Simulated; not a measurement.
# WS2: energy over the lattice constants a and c, part 2 of 2

Aim: map the energy of WS2 (R3m, No. 160; 3 atoms in the cell) over two coordinates, and find its wells, ridges and stiffness.

DFT PBEsol+D3(BJ), scalar-relativistic, plane waves, PAW.

**4. Reference run**

File input.yaml:

```yaml
crystal:
  lattice:
    - [1.5602910595, 0.9008344632, 5.8426271004]
    - [-1.5602910595, 0.9008344632, 5.8426271004]
    - [0.0, -1.8016689264, 5.8426271004]
  atoms:
    - { symbol: W, position: [0.9993605138, 0.9993605138, 0.9993605138] }
    - { symbol: S, position: [0.7554704513, 0.7554704513, 0.7554704513] }
    - { symbol: S, position: [0.5764690349, 0.5764690349, 0.5764690349] }
basis:
  ecutwfc: 420
kpoints:
  mp_grid: { grid: [12, 12, 12] }
hamiltonian:
  xc: pbesol
  pseudopotentials: { kind: paw, paw: { folder: soft_1 } }
  dispersion: d3bj
scf:
  occupations: { method: gaussian, width: 0.05 }
output:
  forces: true
  stress: true
  eigenvalues: true
  write_density: true
  write_potential: true
  elf: true
  volumetric_format: npy
```

Launch:

```console
$ dft run input.yaml --threads 1 --pin off --max-ram 2048MiB --backend cpu --events-out ev --progress --plain --runs-dir out
```

Output, cut to the lines that bear on the results:

```text
[...]
SCF converged after 7 iterations
Free energy (F): -12031.291357 eV
[...]
E sigma→0 (E₀):  -12031.291357 eV
Fermi energy:    13.493907 eV
[...]
--- Forces (eV/Å), atoms counted from 1 ---
  atom   1  W      0.00000000     0.00000000     0.00195007
  atom   2  S      0.00000000    -0.00000000    -0.00128789
  atom   3  S      0.00000000     0.00000000    -0.00065302
[...]
--- Stress (GPa, compression-positive) ---
       -0.013485       0.000000       0.000000
        0.000000      -0.013485      -0.000000
        0.000000      -0.000000      -0.030825
  P = ⅓ Tr σ = -0.0193 GPa (-0.193 kbar)
--- Band table (eV; the first three rows and the last of 189) ---
  k-point 0: bands = ["-61.5619", "-25.8765", "-25.6461", "-25.6461", "-3.0356", "-0.7047", "4.7727", "9.4112", "9.4112", "10.6598", "10.6598", "11.4694", "11.8918", "15.1547", "15.1547", "15.5849", "15.5849"]
[...]
```

Wall time 48 s (1 thread of Arm Neoverse N1, shared host); peak memory 0.42 GiB.

Axes a, b and c in the maps are those of this run's conventional cell (a, b, c = 3.121, 3.121, 17.528 Å).

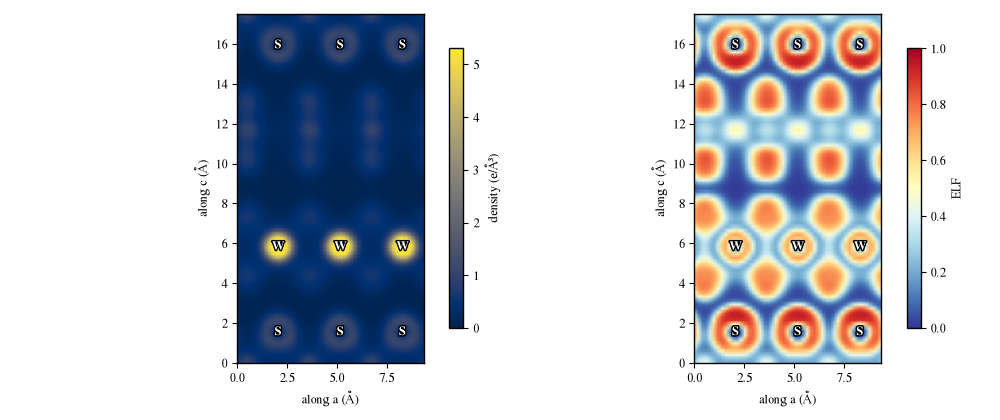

Density (left) and ELF (right) in a lattice plane of the grid's cell (edges 3.12 and 17.53 Å, at 0.333 of the third edge), which holds W and S. Only atoms in the plane are labelled. Both are smooth fields of the valence electrons: close to the nuclei they are not physical.

Maxima of ELF outside the ion cores: 0.94 in the shell around S, 0.8 Å from S; 0.87 on the S–W line, 0.8 Å from S; 0.54 between the atoms, 1.8 Å from W.

**5. Plan of the scan**

The energy is mapped over the lattice constants a and c of the conventional cell.

- lattice constant a (and b): 5 values from 3.027 to 3.214 Å
- lattice constant c: 5 values from 15.00 to 20.05 Å

Nothing else is relaxed (fractional coordinates fixed). Energies count from the relaxed crystal. Points are written as (first, second).

Of the runs on the grid, 8 are shown in the steps below; the others differ only in the two coordinates.

**6. The run at (3.214 Å, 15.00 Å)**

Changes to input.yaml since step 4:

```diff
@@ -2,5 +2,5 @@
   lattice:
-    - [1.5602910595, 0.9008344632, 5.8426271004]
-    - [-1.5602910595, 0.9008344632, 5.8426271004]
-    - [0.0, -1.8016689264, 5.8426271004]
+    - [1.6071, 0.9278596176, 5.0013]
+    - [-1.6071, 0.9278596176, 5.0013]
+    - [0.0, -1.8557192352, 5.0013]
   atoms:
@@ -23,5 +23 @@
   eigenvalues: true
-  write_density: true
-  write_potential: true
-  elf: true
-  volumetric_format: npy
```

Launch:

```console
$ dft run input.yaml --threads 1 --pin off --max-ram 2048MiB --backend cpu --events-out ev --progress --plain --runs-dir out
```

Output, cut to the lines that bear on the results:

```text
Warning: <dir> the record states the generating functional pbe (its physics header spells it `PBE`), which answers neither for hamiltonian.xc's functional nor for the pbesol family's — results may be inconsistent (PPs are generated against a specific XC)
[...]
Warning: RAYON_NUM_THREADS=1 ignored (pool sized by the plan → 1); use --threads N
[...]
[... 4 set-up lines as earlier in the session ...]
[...]
  atom   1  W     -0.00000000    -0.00000000     0.11434896
  atom   2  S     -0.00000000     0.00000000     3.93395027
  atom   3  S      0.00000000    -0.00000000    -4.04824285
[...]
--- Stress (GPa, compression-positive) ---
       12.851862       0.000000       0.000000
        0.000000      12.851862       0.000000
        0.000000       0.000000      50.581848
  P = ⅓ Tr σ = 25.4285 GPa (254.285 kbar)
--- Band table (eV; the first three rows and the last of 189) ---
  k-point 0: bands = ["-59.5785", "-23.9050", "-23.8846", "-23.8846", "-2.1299", "1.8828", "5.8472", "9.7001", "9.7001", "11.3024", "11.3024", "14.7637", "15.8298", "16.5601", "16.5601", "18.1560", "18.1560"]
[...]
```

Run time: 30 s. Hardware: 1 thread of Arm Neoverse N1, shared host; peak memory 0.42 GiB.

On the map this point reads 348 meV/atom.

**7. Grid point (3.027 Å, 15.00 Å)**

Changes to input.yaml since step 6:

```diff
@@ -2,5 +2,5 @@
   lattice:
-    - [1.6071, 0.9278596176, 5.0013]
-    - [-1.6071, 0.9278596176, 5.0013]
-    - [0.0, -1.8557192352, 5.0013]
+    - [1.5135, 0.8738196324, 5.0013]
+    - [-1.5135, 0.8738196324, 5.0013]
+    - [0.0, -1.7476392648, 5.0013]
   atoms:
```

Launch:

```console
$ dft run input.yaml --threads 1 --pin off --max-ram 2048MiB --backend cpu --events-out ev --progress --plain --runs-dir out
```

Output, cut to the lines that bear on the results:

```text
[...]
SCF converged after 8 iterations
Free energy (F): -12029.229404 eV
[...]
E sigma→0 (E₀):  -12029.229198 eV
Entropy (-TS):   -0.000411 eV (-0.137 meV/atom)
Fermi energy:    18.037888 eV
[...]
--- Forces (eV/Å), atoms counted from 1 ---
  atom   1  W     -0.00000000    -0.00000000     0.04136018
  atom   2  S     -0.00000000     0.00000000     6.82813873
  atom   3  S      0.00000000    -0.00000000    -6.86946212
[...]
--- Stress (GPa, compression-positive) ---
       55.895358       0.000000      -0.000000
        0.000000      55.895358       0.000000
       -0.000000       0.000000      91.196508
  P = ⅓ Tr σ = 67.6624 GPa (676.624 kbar)
--- Band table (eV; the first three rows and the last of 189) ---
  k-point 0: bands = ["-57.0073", "-21.5963", "-21.3191", "-21.3191", "-0.6464", "3.7423", "7.2250", "11.8430", "11.8430", "13.6606", "13.6606", "16.4102", "17.9664", "19.3037", "19.3037", "21.0241", "21.0241"]
[...]
```

It took 26 s on 1 thread of Arm Neoverse N1, shared host; peak memory 0.4 GiB.

On the map this point reads 687 meV/atom.

**8. The run at (3.027 Å, 17.53 Å)**

Changes to input.yaml since step 7:

```diff
@@ -2,5 +2,5 @@
   lattice:
-    - [1.5135, 0.8738196324, 5.0013]
-    - [-1.5135, 0.8738196324, 5.0013]
-    - [0.0, -1.7476392648, 5.0013]
+    - [1.5135, 0.8738196324, 5.8426271004]
+    - [-1.5135, 0.8738196324, 5.8426271004]
+    - [0.0, -1.7476392648, 5.8426271004]
   atoms:
```

Launch:

```console
$ dft run input.yaml --threads 1 --pin off --max-ram 2048MiB --backend cpu --events-out ev --progress --plain --runs-dir out
```

Output, cut to the lines that bear on the results:

```text
[...]
SCF converged after 7 iterations
Free energy (F): -12031.166392 eV
[...]
E sigma→0 (E₀):  -12031.166392 eV
Fermi energy:    14.470448 eV
[...]
--- Forces (eV/Å), atoms counted from 1 ---
  atom   1  W     -0.00000000     0.00000000     0.00220512
  atom   2  S      0.00000000    -0.00000000     0.77991426
  atom   3  S      0.00000000     0.00000000    -0.78209189
[...]
--- Stress (GPa, compression-positive) ---
       14.519514       0.000000      -0.000000
        0.000000      14.519514      -0.000000
        0.000000      -0.000000       8.986656
  P = ⅓ Tr σ = 12.6752 GPa (126.752 kbar)
--- Band table (eV; the first three rows and the last of 189) ---
  k-point 0: bands = ["-60.3278", "-24.7502", "-24.3884", "-24.3884", "-2.4061", "0.0466", "5.4228", "10.4953", "10.4953", "11.8826", "11.8826", "12.1407", "12.7451", "16.5139", "16.5139", "16.9333", "16.9333"]
[...]
```

Wall time 26 s (1 thread of Arm Neoverse N1, shared host); peak memory 0.42 GiB.

Energy on the map's scale: 42 meV/atom.

**9. Point (3.214 Å, 17.53 Å)**

Changes to input.yaml since step 8:

```diff
@@ -2,5 +2,5 @@
   lattice:
-    - [1.5135, 0.8738196324, 5.8426271004]
-    - [-1.5135, 0.8738196324, 5.8426271004]
-    - [0.0, -1.7476392648, 5.8426271004]
+    - [1.6071, 0.9278596176, 5.8426271004]
+    - [-1.6071, 0.9278596176, 5.8426271004]
+    - [0.0, -1.8557192352, 5.8426271004]
   atoms:
```

Launch:

```console
$ dft run input.yaml --threads 1 --pin off --max-ram 2048MiB --backend cpu --events-out ev --progress --plain --runs-dir out
```

Output, cut to the lines that bear on the results:

```text
Warning: <dir> the record states the generating functional pbe (its physics header spells it `PBE`), which answers neither for hamiltonian.xc's functional nor for the pbesol family's — results may be inconsistent (PPs are generated against a specific XC)
[...]
Warning: RAYON_NUM_THREADS=1 ignored (pool sized by the plan → 1); use --threads N
[...]
[... 4 set-up lines as earlier in the session ...]
[...]
  atom   1  W      0.00000000    -0.00000000     0.00110827
  atom   2  S      0.00000000    -0.00000000    -0.63283132
  atom   3  S      0.00000000     0.00000000     0.63172447
[...]
--- Stress (GPa, compression-positive) ---
      -10.947214       0.000000       0.000000
        0.000000     -10.947214      -0.000000
        0.000000      -0.000000      -6.550426
  P = ⅓ Tr σ = -9.4816 GPa (-94.816 kbar)
--- Band table (eV; the first three rows and the last of 189) ---
  k-point 0: bands = ["-62.7028", "-26.9292", "-26.7978", "-26.7978", "-3.6215", "-1.4069", "4.1832", "8.4215", "8.4215", "9.5593", "9.5593", "10.8176", "11.0911", "13.9175", "13.9175", "14.3584", "14.3584"]
[...]
```

It took 32 s on 1 thread of Arm Neoverse N1, shared host; peak memory 0.44 GiB.

That is 36 meV/atom from the zero.

**10. Point (3.074 Å, 15.00 Å)**

Changes to input.yaml since step 9:

```diff
@@ -2,5 +2,5 @@
   lattice:
-    - [1.6071, 0.9278596176, 5.8426271004]
-    - [-1.6071, 0.9278596176, 5.8426271004]
-    - [0.0, -1.8557192352, 5.8426271004]
+    - [1.5369, 0.8873296287, 5.0013]
+    - [-1.5369, 0.8873296287, 5.0013]
+    - [0.0, -1.7746592574, 5.0013]
   atoms:
```

Launch:

```console
$ dft run input.yaml --threads 1 --pin off --max-ram 2048MiB --backend cpu --events-out ev --progress --plain --runs-dir out
```

Output, cut to the lines that bear on the results:

```text
Warning: <dir> the record states the generating functional pbe (its physics header spells it `PBE`), which answers neither for hamiltonian.xc's functional nor for the pbesol family's — results may be inconsistent (PPs are generated against a specific XC)
[...]
Warning: RAYON_NUM_THREADS=1 ignored (pool sized by the plan → 1); use --threads N
[...]
[... 4 set-up lines as earlier in the session ...]
[...]
  atom   1  W      0.00000000    -0.00000000     0.04103898
  atom   2  S      0.00000000     0.00000000     6.06829676
  atom   3  S      0.00000000    -0.00000000    -6.10930669
[...]
--- Stress (GPa, compression-positive) ---
       42.869350       0.000000       0.000000
        0.000000      42.869350      -0.000000
        0.000000      -0.000000      79.637693
  P = ⅓ Tr σ = 55.1255 GPa (551.255 kbar)
--- Band table (eV; the first three rows and the last of 189) ---
  k-point 0: bands = ["-57.6953", "-22.2066", "-22.0111", "-22.0111", "-1.0422", "3.2500", "6.8554", "11.2634", "11.2634", "13.0232", "13.0232", "15.9936", "17.4197", "18.5694", "18.5694", "20.2589", "20.2589"]
[...]
```

Wall time 30 s (1 thread of Arm Neoverse N1, shared host); peak memory 0.4 GiB.

On the map this point reads 561 meV/atom.

**11. Point (3.167 Å, 15.00 Å)**

Changes to input.yaml since step 10:

```diff
@@ -2,5 +2,5 @@
   lattice:
-    - [1.5369, 0.8873296287, 5.0013]
-    - [-1.5369, 0.8873296287, 5.0013]
-    - [0.0, -1.7746592574, 5.0013]
+    - [1.5837, 0.9143496213, 5.0013]
+    - [-1.5837, 0.9143496213, 5.0013]
+    - [0.0, -1.8286992426, 5.0013]
   atoms:
```

Launch:

```console
$ dft run input.yaml --threads 1 --pin off --max-ram 2048MiB --backend cpu --events-out ev --progress --plain --runs-dir out
```

Output, cut to the lines that bear on the results:

```text
[...]
SCF converged after 9 iterations
Free energy (F): -12030.109192 eV
[...]
E sigma→0 (E₀):  -12030.108422 eV
Entropy (-TS):   -0.001540 eV (-0.513 meV/atom)
Fermi energy:    15.984040 eV
[...]
--- Forces (eV/Å), atoms counted from 1 ---
  atom   1  W     -0.00000000     0.00000000     0.07310131
  atom   2  S      0.00000000    -0.00000000     4.61888880
  atom   3  S     -0.00000000     0.00000000    -4.69197115
[...]
--- Stress (GPa, compression-positive) ---
       21.524753       0.000000       0.000000
        0.000000      21.524753       0.000000
        0.000000       0.000000      59.381522
  P = ⅓ Tr σ = 34.1437 GPa (341.437 kbar)
--- Band table (eV; the first three rows and the last of 189) ---
  k-point 0: bands = ["-58.9799", "-23.3609", "-23.2917", "-23.2917", "-1.7825", "2.3216", "6.1682", "10.1945", "10.1945", "11.8463", "11.8463", "15.1701", "16.3521", "17.1997", "17.1997", "18.8268", "18.8268"]
[...]
```

It took 33 s on 1 thread of Arm Neoverse N1, shared host; peak memory 0.41 GiB.

Energy on the map's scale: 394 meV/atom.

**12. The run at (3.167 Å, 17.53 Å)**

Changes to input.yaml since step 11:

```diff
@@ -2,5 +2,5 @@
   lattice:
-    - [1.5837, 0.9143496213, 5.0013]
-    - [-1.5837, 0.9143496213, 5.0013]
-    - [0.0, -1.8286992426, 5.0013]
+    - [1.5837, 0.9143496213, 5.8426271004]
+    - [-1.5837, 0.9143496213, 5.8426271004]
+    - [0.0, -1.8286992426, 5.8426271004]
   atoms:
```

Launch:

```console
$ dft run input.yaml --threads 1 --pin off --max-ram 2048MiB --backend cpu --events-out ev --progress --plain --runs-dir out
```

Output, cut to the lines that bear on the results:

```text
[...]
SCF converged after 7 iterations
Free energy (F): -12031.263247 eV
[...]
E sigma→0 (E₀):  -12031.263247 eV
Fermi energy:    13.021110 eV
[...]
--- Forces (eV/Å), atoms counted from 1 ---
  atom   1  W      0.00000000     0.00000000     0.00158227
  atom   2  S     -0.00000000    -0.00000000    -0.33457677
  atom   3  S      0.00000000     0.00000000     0.33300259
[...]
--- Stress (GPa, compression-positive) ---
       -5.878494       0.000000       0.000000
        0.000000      -5.878494      -0.000000
        0.000000      -0.000000      -3.566019
  P = ⅓ Tr σ = -5.1077 GPa (-51.077 kbar)
--- Band table (eV; the first three rows and the last of 189) ---
  k-point 0: bands = ["-62.1438", "-26.4120", "-26.2346", "-26.2346", "-3.3338", "-1.0617", "4.4708", "8.9050", "8.9050", "10.0951", "10.0951", "11.1414", "11.4852", "14.5218", "14.5218", "14.9573", "14.9573"]
[...]
```

It took 34 s on 1 thread of Arm Neoverse N1, shared host; peak memory 0.43 GiB.

Energy on the map's scale: 9 meV/atom.

**13. Point (3.074 Å, 17.53 Å)**

Changes to input.yaml since step 12:

```diff
@@ -2,5 +2,5 @@
   lattice:
-    - [1.5837, 0.9143496213, 5.8426271004]
-    - [-1.5837, 0.9143496213, 5.8426271004]
-    - [0.0, -1.8286992426, 5.8426271004]
+    - [1.5369, 0.8873296287, 5.8426271004]
+    - [-1.5369, 0.8873296287, 5.8426271004]
+    - [0.0, -1.7746592574, 5.8426271004]
   atoms:
```

Launch:

```console
$ dft run input.yaml --threads 1 --pin off --max-ram 2048MiB --backend cpu --events-out ev --progress --plain --runs-dir out
```

Output, cut to the lines that bear on the results:

```text
[...]
SCF converged after 7 iterations
Free energy (F): -12031.261360 eV
[...]
E sigma→0 (E₀):  -12031.261360 eV
Fermi energy:    13.976631 eV
[...]
--- Forces (eV/Å), atoms counted from 1 ---
  atom   1  W     -0.00000000    -0.00000000     0.00219470
  atom   2  S     -0.00000000     0.00000000     0.36917643
  atom   3  S      0.00000000    -0.00000000    -0.37134751
[...]
--- Stress (GPa, compression-positive) ---
        6.744113       0.000000      -0.000000
        0.000000       6.744113       0.000000
       -0.000000       0.000000       4.124363
  P = ⅓ Tr σ = 5.8709 GPa (58.709 kbar)
--- Band table (eV; the first three rows and the last of 189) ---
  k-point 0: bands = ["-60.9571", "-25.3229", "-25.0314", "-25.0314", "-2.7267", "-0.3356", "5.0895", "9.9407", "9.9407", "11.2547", "11.2547", "11.8021", "12.3114", "15.8178", "15.8178", "16.2425", "16.2425"]
[...]
```

Run time: 34 s. Hardware: 1 thread of Arm Neoverse N1, shared host; peak memory 0.42 GiB.

On the map this point reads 10 meV/atom.

**14. All points together**

25 points were computed. Energies in meV/atom, from the relaxed crystal:

```csv
"lattice constant c (Å) ↓, lattice constant a (and b) (Å) →",3.027,3.074,3.121,3.167,3.214
20.05,263,276,307,352,411
18.79,75,71,85,117,163
17.53,42,10,0,9,36
16.27,222,151,105,82,79
15.00,687,561,464,394,348
```

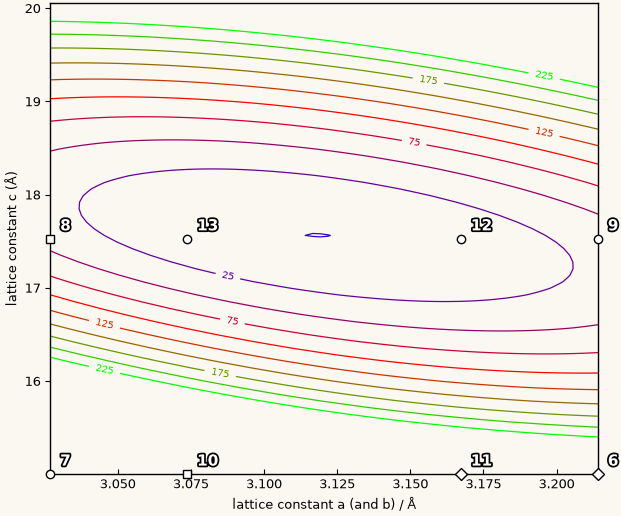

The map; numbers mark the steps of this session that print a point's run. The picture shows contour lines labelled in meV/atom. Between grid points the surface is interpolated.

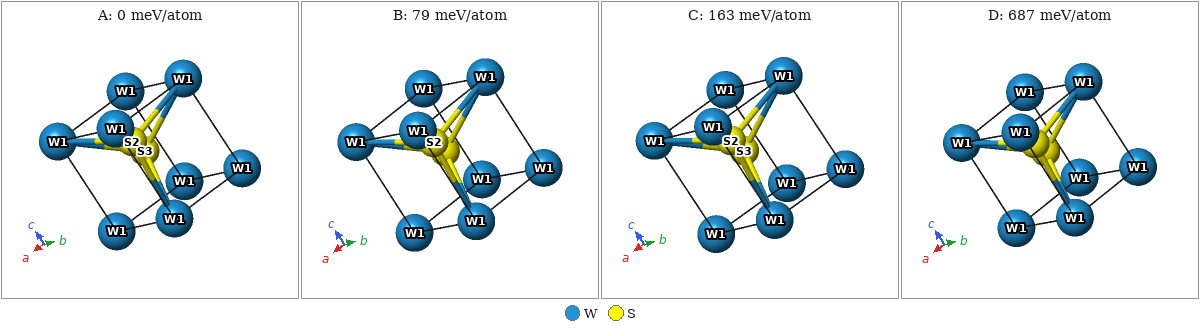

Structures on the grid, at one scale: A at (3.121 Å, 17.53 Å); B at (3.214 Å, 16.27 Å); C at (3.214 Å, 18.79 Å); D at (3.027 Å, 15.00 Å).

On the same grid, band gap on the k-mesh (eV):

```csv
"lattice constant c (Å) ↓, lattice constant a (and b) (Å) →",3.027,3.074,3.121,3.167,3.214
20.05,0.77,0.80,0.84,0.87,0.90
18.79,1.05,1.00,0.96,0.94,0.92
17.53,0.69,0.68,0.69,0.72,0.74
16.27,0.24,0.07,0.00,0.00,0.00
15.00,0.00,0.00,0.00,0.00,0.00
```

**15. Results**

What follows sums up all 2 parts. Changes of volume or cell count from the first structure of part 1.

```
                   quantity                                                                               value
relaxed cell (conventional)         a = 3.121 Å, b = 3.121 Å, c = 17.528 Å, α = 90.00°, β = 90.00°, γ = 120.00°
       space group (0.01 Å)                                                                       R3m (No. 160)
                     volume                                                                       16.42 Å³/atom
               lowest point                                                      (3.121 Å, 17.53 Å), 0 meV/atom
     highest computed point                                   (3.027 Å, 15.00 Å), 687 meV/atom above the lowest
band gap on the k-mesh (eV)  0.00 at (3.027 Å, 15.00 Å) to 1.05 at (3.027 Å, 18.79 Å); 0.69 at the lowest point
        time for all points                                                     14 min on 1 thread, shared host
```

In words: The cell shrank by 7.4 % in volume on relaxing. That is more than thermal expansion of the reported cell explains. The lowest computed point is at (3.121 Å, 17.53 Å), which is the relaxed crystal itself. No other kind of well shows on this grid. The highest computed point, (3.027 Å, 15.00 Å), lies 687 meV/atom above the lowest. Round the minimum the valley is somewhat tilted: raising lattice constant a (and b) shifts the best value of lattice constant c downwards (coupling k₁₂/√(k₁₁k₂₂) about 0.5). The gap closes in part of the range. Spin-orbit coupling is left out, which matters for the bands of W.

The gaps are Kohn-Sham values of a semilocal functional, not quasiparticle or optical gaps. Such gaps usually fall short of the measured ones.
